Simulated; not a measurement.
# ClH7OSi3: one molecule under many settings

Aim: run ClH7OSi3 under a spread of inputs, and see what each costs and gives.

Program: an electronic-structure code, Gaussian basis. Level of theory: the settings change from run to run. These are calculated values, not measurements.

## (1) The geometry

The geometry comes from an earlier relaxation with PBE0-D4 in a triple-zeta def2 set; it is a stationary point, not always the lowest conformer.

12 atoms, charge 0, spin multiplicity 1.

Atoms are counted from 1 here; the program's logs count them from 0.

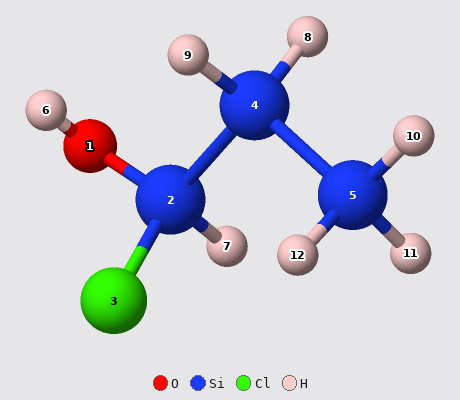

The structure; oxygen red, silicon blue, chlorine green, hydrogen pink; atoms are numbered from 1 in the order of the file.

## (2) B2GP-PLYP/6-31++G**

Set apart from the defaults: high accuracy.

in.yaml

```yaml
crystal:
  periodic: [false, false, false]
  atoms:
    - {symbol: O, position_ang: [-3.019343, -0.199857, 0.355553]}
    - {symbol: Si, position_ang: [-1.447499, -0.182199, 0.820023]}
    - {symbol: Cl, position_ang: [-1.021363, 1.543653, 1.879104]}
    - {symbol: Si, position_ang: [0.081328, -0.222848, -0.951088]}
    - {symbol: Si, position_ang: [2.251207, 0.077969, -0.131654]}
    - {symbol: H, position_ang: [-3.313131, 0.461187, -0.273771]}
    - {symbol: H, position_ang: [-1.309980, -1.317393, 1.758446]}
    - {symbol: H, position_ang: [-0.032313, -1.515519, -1.684279]}
    - {symbol: H, position_ang: [-0.270328, 0.879922, -1.891872]}
    - {symbol: H, position_ang: [3.249863, -0.087639, -1.221501]}
    - {symbol: H, position_ang: [2.526068, -0.931415, 0.926039]}
    - {symbol: H, position_ang: [2.382593, 1.438937, 0.449100]}
basis:
  gaussian: {orbitals: "6-31++G**"}
hamiltonian: {xc: {name: B2GP-PLYP}}
accuracy: high
output: {forces: true}
```

On the command line:

```sh
dft run in.yaml --threads 4 --pin off --events-out ev --progress --plain --max-ram 10444MiB
```

Standard output, shortened:

```text
Functional definition: B2GP-PLYP
  name "B2GP-PLYP"
  cite "Karton, Tarnopolsky, Lamère, Schatz & Martin, J. Phys. Chem. A 112, 12868 (2008) doi:10.1021/jp801805p"
  cite "Becke, Phys. Rev. A 38, 3098 (1988) doi:10.1103/PhysRevA.38.3098"
  cite "Lee, Yang & Parr, Phys. Rev. B 37, 785 (1988) doi:10.1103/PhysRevB.37.785"
[...]
3162 factors; integrals over basis functions are off by at most 8.0e-9 eV
[...]
mean field -38288.62594949 eV, -1407.0810506810 hartree, gradient 2.8e-8 eV, S^2 0.000000; 0 other end points of the search recorded, 0 dependent functions left out
21 core orbitals not correlated: weight in the atoms' cores, before any rotation towards them, 1.000 or more for the frozen orbitals, at most 0.000 for the correlated occupied ones
reference -38288.62597683 eV, -1407.0810516855 hartree; 16, 16 occupied and 116, 116 virtual orbitals, 3162 factors
second order -19.01426695 eV of doubles, -0.00000000 eV of singles
[...]
Total energy: -38295.47111293 eV, -1407.3326057974 hartree
Atom 0 at    -3.019343    -0.199857     0.355553 Å, force    -0.549508    -0.010820    -0.137474 eV/Å
Atom 1 at    -1.447499    -0.182199     0.820023 Å, force     0.628922    -0.393809     0.195117 eV/Å
Atom 2 at    -1.021363     1.543653     1.879104 Å, force     0.007465     0.198937     0.147191 eV/Å
Atom 3 at     0.081328    -0.222848    -0.951088 Å, force    -0.051452    -0.031118    -0.192615 eV/Å
Atom 4 at     2.251207     0.077969    -0.131654 Å, force     0.239494     0.033365     0.051269 eV/Å
Atom 5 at    -3.313131     0.461187    -0.273771 Å, force    -0.129085     0.060249    -0.079461 eV/Å
Atom 6 at    -1.309980    -1.317393     1.758446 Å, force    -0.021137     0.156357    -0.112128 eV/Å
Atom 7 at    -0.032313    -1.515519    -1.684279 Å, force    -0.001215     0.141931     0.084309 eV/Å
Atom 8 at    -0.270328     0.879922    -1.891872 Å, force     0.028370    -0.125534     0.105281 eV/Å
Atom 9 at     3.249863    -0.087639    -1.221501 Å, force    -0.114715     0.018166     0.126959 eV/Å
Atom 10 at     2.526068    -0.931415     0.926039 Å, force    -0.029741     0.116991    -0.118806 eV/Å
Atom 11 at     2.382593     1.438937     0.449100 Å, force    -0.007398    -0.164715    -0.069643 eV/Å
Dipole moment:     0.050253    -0.042428    -0.379237 e Å
```

Run time: 14 s. Hardware: 4 threads of Intel Xeon 6975P-C, shared host; peak memory 0.88 GiB.

Largest force 0.767 eV/Å, dipole 1.85 D.

## (3) SVWN5/def2-SVP

Set apart from the defaults: charge +1, multiplicity 2, relativity set to scalar.

Edit in.yaml of step 2 so:

```diff
@@ -16,5 +16,6 @@
 basis:
-  gaussian: {orbitals: "6-31++G**"}
-hamiltonian: {xc: {name: B2GP-PLYP}}
-accuracy: high
+  gaussian: {orbitals: def2-SVP}
+total_charge: 1
+magnetization: {spin_polarized: true, initial_magnetization: 1}
+hamiltonian: {xc: {name: SVWN5}, pseudopotentials: {relativity: scalar}}
 output: {forces: true}
```

Same command.

Standard output, shortened:

```text
Functional definition: SVWN5
  name "SVWN5"
  cite "Dirac, Proc. Camb. Phil. Soc. 26, 376 (1930) doi:10.1017/S0305004100016108"
  cite "Slater, Phys. Rev. 81, 385 (1951) doi:10.1103/PhysRev.81.385"
  cite "Vosko, Wilk & Nusair, Can. J. Phys. 58, 1200 (1980) doi:10.1139/p80-159"
[...]
1332 factors; their error is unknown
[...]
mean field -38225.36198115 eV, -1404.7561427262 hartree, gradient 3.8e-5 eV, S^2 0.751032; 6 other end points of the search recorded, 0 dependent functions left out
[...]
reference -38225.36201881 eV, -1404.7561441105 hartree; 37, 36 occupied and 84, 85 virtual orbitals, 1332 factors
Total energy: -38225.36201881 eV, -1404.7561441105 hartree
Relativity: scalar
Atom 0 at    -3.019343    -0.199857     0.355553 Å, force     0.997243    -0.805457    -0.001657 eV/Å
Atom 1 at    -1.447499    -0.182199     0.820023 Å, force    -0.876525     0.799430     1.653103 eV/Å
Atom 2 at    -1.021363     1.543653     1.879104 Å, force     0.151541    -0.341802    -0.450005 eV/Å
Atom 3 at     0.081328    -0.222848    -0.951088 Å, force     0.781831    -0.034614    -1.216372 eV/Å
Atom 4 at     2.251207     0.077969    -0.131654 Å, force     0.369545     0.120703     1.017860 eV/Å
Atom 5 at    -3.313131     0.461187    -0.273771 Å, force    -0.773694     0.855166    -0.664428 eV/Å
Atom 6 at    -1.309980    -1.317393     1.758446 Å, force     0.292128    -0.458405     0.105305 eV/Å
Atom 7 at    -0.032313    -1.515519    -1.684279 Å, force    -0.259769    -0.277926     0.014382 eV/Å
Atom 8 at    -0.270328     0.879922    -1.891872 Å, force    -0.285405     0.225093    -0.030170 eV/Å
Atom 9 at     3.249863    -0.087639    -1.221501 Å, force    -0.096906    -0.167166    -0.650515 eV/Å
Atom 10 at     2.526068    -0.931415     0.926039 Å, force    -0.088080    -0.222713     0.150389 eV/Å
Atom 11 at     2.382593     1.438937     0.449100 Å, force    -0.211908     0.307693     0.072109 eV/Å
Dipole moment:     0.089425    -0.149427    -0.478770 e Å
```

Wall time 1.2 s (4 threads of Intel Xeon 6975P-C, shared host); peak memory 0.66 GiB.

Largest force 2.035 eV/Å, ⟨S²⟩ 0.751.

## (4) r2SCAN0/cc-pVTZ

Options: atoms shaken by 0.03 Å, D4 dispersion.

in.yaml

```yaml
crystal:
  periodic: [false, false, false]
  atoms:
    - {symbol: O, position_ang: [-3.034101, -0.230266, 0.394803]}
    - {symbol: Si, position_ang: [-1.425388, -0.154207, 0.843144]}
    - {symbol: Cl, position_ang: [-1.041112, 1.561918, 1.882166]}
    - {symbol: Si, position_ang: [0.083469, -0.189016, -0.967119]}
    - {symbol: Si, position_ang: [2.261728, 0.056881, -0.139082]}
    - {symbol: H, position_ang: [-3.282451, 0.411516, -0.306959]}
    - {symbol: H, position_ang: [-1.308479, -1.320488, 1.745655]}
    - {symbol: H, position_ang: [-0.019851, -1.589133, -1.680374]}
    - {symbol: H, position_ang: [-0.272521, 0.909269, -1.883643]}
    - {symbol: H, position_ang: [3.236824, -0.124206, -1.200306]}
    - {symbol: H, position_ang: [2.475010, -0.934987, 0.903634]}
    - {symbol: H, position_ang: [2.402287, 1.457855, 0.443773]}
basis:
  gaussian: {orbitals: cc-pVTZ}
hamiltonian: {xc: {name: r2SCAN0}, dispersion: d4}
output: {forces: true}
```

The command is unchanged.

Standard output, shortened:

```text
Functional definition: r2SCAN0
  name "r2SCAN0"
  cite "Bursch, Neugebauer, Ehlert & Grimme, J. Chem. Phys. 156, 134105 (2022) doi:10.1063/5.0086040"
  cite "Furness, Kaplan, Ning, Perdew & Sun, J. Phys. Chem. Lett. 11, 8208 (2020) doi:10.1021/acs.jpclett.0c02405"
  cite "Furness, Kaplan, Ning, Perdew & Sun, J. Phys. Chem. Lett. 11, 9248 (2020) doi:10.1021/acs.jpclett.0c03077"
  parent r2scan
[...]
1738 factors; their error is unknown
[...]
mean field -38316.80196917 eV, -1408.1165003058 hartree, gradient 1.6e-5 eV, S^2 0.000000; 0 other end points of the search recorded, 0 dependent functions left out
[...]
reference -38316.80198100 eV, -1408.1165007404 hartree; 37, 37 occupied and 227, 227 virtual orbitals, 1738 factors
Total energy: -38316.90452152 eV, -1408.1202690353 hartree
Atom 0 at    -3.034101    -0.230266     0.394803 Å, force     0.529107     1.136938    -0.921886 eV/Å
[...]
Atom 2 at    -1.041112     1.561918     1.882166 Å, force     0.082373     0.353501     0.251319 eV/Å
Atom 3 at     0.083469    -0.189016    -0.967119 Å, force    -0.033424    -1.321363    -0.089790 eV/Å
Atom 4 at     2.261728     0.056881    -0.139082 Å, force    -0.542029     1.124642     0.226964 eV/Å
Atom 5 at    -3.282451     0.411516    -0.306959 Å, force     0.245405    -0.926270     1.016543 eV/Å
Atom 6 at    -1.308479    -1.320488     1.745655 Å, force     0.160343     0.133160     0.045017 eV/Å
Atom 7 at    -0.019851    -1.589133    -1.680374 Å, force     0.007773     1.212975     0.488385 eV/Å
Atom 8 at    -0.272521     0.909269    -1.883643 Å, force    -0.047120     0.085200    -0.222116 eV/Å
Atom 9 at     3.236824    -0.124206    -1.200306 Å, force     0.413782    -0.076824    -0.400110 eV/Å
Atom 10 at     2.475010    -0.934987     0.903634 Å, force     0.116962    -0.345961     0.392031 eV/Å
Atom 11 at     2.402287     1.457855     0.443773 Å, force    -0.016169    -0.657730    -0.238245 eV/Å
Dipole moment:     0.080462     0.023331    -0.331009 e Å
```

Run time: 4.3 s. Hardware: 4 threads of Intel Xeon 6975P-C, shared host; peak memory 0.99 GiB.

Largest force 1.556 eV/Å, dipole 1.64 D.

## (5) B3LYP/6-31G

Set apart from the defaults: atoms shaken by 0.03 Å, D4 dispersion.

in.yaml

```yaml
crystal:
  periodic: [false, false, false]
  atoms:
    - {symbol: O, position_ang: [-2.995602, -0.162223, 0.404013]}
    - {symbol: Si, position_ang: [-1.452903, -0.166048, 0.793409]}
    - {symbol: Cl, position_ang: [-0.990727, 1.531524, 1.931524]}
    - {symbol: Si, position_ang: [0.119105, -0.230351, -0.948925]}
    - {symbol: Si, position_ang: [2.220828, 0.110290, -0.096076]}
    - {symbol: H, position_ang: [-3.295999, 0.412234, -0.290397]}
    - {symbol: H, position_ang: [-1.313291, -1.313644, 1.772218]}
    - {symbol: H, position_ang: [-0.030431, -1.477649, -1.653985]}
    - {symbol: H, position_ang: [-0.263458, 0.838272, -1.908923]}
    - {symbol: H, position_ang: [3.298443, -0.067544, -1.224260]}
    - {symbol: H, position_ang: [2.503384, -0.915707, 0.963865]}
    - {symbol: H, position_ang: [2.317321, 1.438931, 0.409403]}
basis:
  gaussian: {orbitals: 6-31G}
hamiltonian: {xc: {name: B3LYP}, dispersion: d4}
output: {forces: true}
```

The command is unchanged.

Standard output, shortened:

```text
Functional definition: B3LYP
  name "B3LYP"
  cite "Stephens, Devlin, Chabalowski & Frisch, J. Phys. Chem. 98, 11623 (1994) doi:10.1021/j100096a001"
  cite "Becke, Phys. Rev. A 38, 3098 (1988) doi:10.1103/PhysRevA.38.3098"
  cite "Lee, Yang & Parr, Phys. Rev. B 37, 785 (1988) doi:10.1103/PhysRevB.37.785"
  cite "Vosko, Wilk & Nusair, Can. J. Phys. 58, 1200 (1980) doi:10.1139/p80-159"
[...]
859 factors; integrals over basis functions are off by at most 2.4e-4 eV
[...]
mean field -38314.55331173 eV, -1408.0338636691 hartree, gradient 1.0e-5 eV, S^2 0.000000; 0 other end points of the search recorded, 0 dependent functions left out
[...]
reference -38314.55361960 eV, -1408.0338749830 hartree; 37, 37 occupied and 38, 38 virtual orbitals, 859 factors
Total energy: -38315.11045319 eV, -1408.0543382402 hartree
[...]
Atom 2 at    -0.990727     1.531524     1.931524 Å, force     0.478644     1.715793     1.043201 eV/Å
Atom 3 at     0.119105    -0.230351    -0.948925 Å, force    -0.530546     0.702637     0.191909 eV/Å
Atom 4 at     2.220828     0.110290    -0.096076 Å, force     1.306733    -1.383990    -1.070916 eV/Å
Atom 5 at    -3.295999     0.412234    -0.290397 Å, force    -1.071570     0.515040    -0.782053 eV/Å
Atom 6 at    -1.313291    -1.313644     1.772218 Å, force     0.013777     0.192028    -0.275833 eV/Å
Atom 7 at    -0.030431    -1.477649    -1.653985 Å, force    -0.070178    -1.092497    -0.536892 eV/Å
Atom 8 at    -0.263458     0.838272    -1.908923 Å, force    -0.024338     0.293491    -0.203246 eV/Å
Atom 9 at     3.298443    -0.067544    -1.224260 Å, force    -0.679294     0.096310     0.689776 eV/Å
Atom 10 at     2.503384    -0.915707     0.963865 Å, force     0.006004     0.078422     0.042274 eV/Å
Atom 11 at     2.317321     1.438931     0.409403 Å, force     0.134072     1.333920     0.616553 eV/Å
Dipole moment:     0.105470    -0.136431    -0.580753 e Å
```

Wall time 0.9 s (4 threads of Intel Xeon 6975P-C, shared host); peak memory 0.66 GiB.

Largest force 5.042 eV/Å, dipole 2.91 D.

## (6) wB97M-V/cc-pVTZ-DK

This run has multiplicity 3.

in.yaml

```yaml
crystal:
  periodic: [false, false, false]
  atoms:
    - {symbol: O, position_ang: [-3.019343, -0.199857, 0.355553]}
    - {symbol: Si, position_ang: [-1.447499, -0.182199, 0.820023]}
    - {symbol: Cl, position_ang: [-1.021363, 1.543653, 1.879104]}
    - {symbol: Si, position_ang: [0.081328, -0.222848, -0.951088]}
    - {symbol: Si, position_ang: [2.251207, 0.077969, -0.131654]}
    - {symbol: H, position_ang: [-3.313131, 0.461187, -0.273771]}
    - {symbol: H, position_ang: [-1.309980, -1.317393, 1.758446]}
    - {symbol: H, position_ang: [-0.032313, -1.515519, -1.684279]}
    - {symbol: H, position_ang: [-0.270328, 0.879922, -1.891872]}
    - {symbol: H, position_ang: [3.249863, -0.087639, -1.221501]}
    - {symbol: H, position_ang: [2.526068, -0.931415, 0.926039]}
    - {symbol: H, position_ang: [2.382593, 1.438937, 0.449100]}
basis:
  gaussian: {orbitals: cc-pVTZ-DK}
magnetization: {spin_polarized: true, initial_magnetization: 2}
hamiltonian: {xc: {name: wB97M-V}}
```

The command is unchanged.

Standard output, shortened:

```text
Functional definition: wB97M-V
  name "wB97M-V"
  cite "Mardirossian & Head-Gordon, J. Chem. Phys. 144, 214110 (2016) doi:10.1063/1.4952647"
  cite "Becke, J. Chem. Phys. 107, 8554 (1997) doi:10.1063/1.475007"
  cite "Vydrov & Van Voorhis, J. Chem. Phys. 133, 244103 (2010) doi:10.1063/1.3521275"
  # Of w^i u^j: cxij and so on, Table III.
[...]
  gx(w, u) = 1 - cx + cx01*u + cx10*w
  gss(w, u) = css00 + css04*u^4 + css10*w + css20*w^2 + css43*w^4*u^3
  gos(w, u) = cos00 + cos10*w + (cos20 + cos21*u)*w^2 + (cos60 + cos61*u)*w^6
[...]
      + integral(e_c_pw_mod_opposite_spin*gos(b97_w_opposite, b97_u_opposite)) + vv10(b, c)
1729 factors; their error is unknown
371 factors; integrals over basis functions are off by at most 1.8e-5 eV
[...]
mean field -38401.25682882 eV, -1411.2201591523 hartree, gradient 1.9e-5 eV, S^2 2.005089; 6 other end points of the search recorded, 0 dependent functions left out
reference -38401.25688940 eV, -1411.2201613787 hartree; 38, 36 occupied and 226, 228 virtual orbitals, 1729 factors
Total energy: -38401.25688940 eV, -1411.2201613787 hartree
Relativity: scalar
```

It took 44 s on 4 threads of Intel Xeon 6975P-C, shared host; peak memory 2.1 GiB.

⟨S²⟩ 2.005.

(Continued in part 2 of 2.)
